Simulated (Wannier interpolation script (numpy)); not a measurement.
# The intrinsic spin Hall effect of LiPd

LiPd, cubic, space group Pm3̄m (No. 221); a = 2.977 Å. The sum runs over 105 × 105 × 105 k-points of a Wannier model, built from a PBE run with spin–orbit coupling in the unnamed code on 5 × 5 × 5 points, with Fermi occupations at 300 K. In σ^z_xy the upper letter is the direction of the spin, the lower ones those of current and field. The unit, (ħ/e) S/cm, gives half the numbers of ħ/2e. In this cubic crystal one number holds for every such set of perpendicular axes, up to the sign.

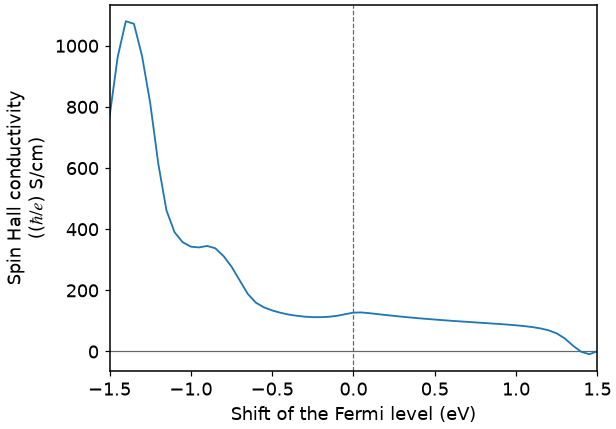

At the Fermi level the spin Hall conductivity is 127 (ħ/e) S/cm. Within 0.1 eV to either side it stays between 117 and 128 (ħ/e) S/cm. The curve lies farthest from zero at −1.40 eV, with 1080 (ħ/e) S/cm. Other potentials or Wannier functions can move such values by a tenth or more. Small kinks in the curve can come from the finite mesh. The shift moves the filling alone; the bands stay those of the pure crystal. This is the intrinsic part alone; skew scattering and side jump are left out. Whether LiPd has this structure at room temperature isn't tested here.

Unless a measurement is named, the values are calculated.

Cost of the run (Wannier interpolation script, sums over meshes up to 105×105×105, PBE, spin-orbit, LiPd, 2 atoms, k-mesh 5×5×5, cutoff 890 eV): 64 s of wall time on 2 threads of Arm Neoverse V2, shared host. The earlier runs whose files it reads are not counted.
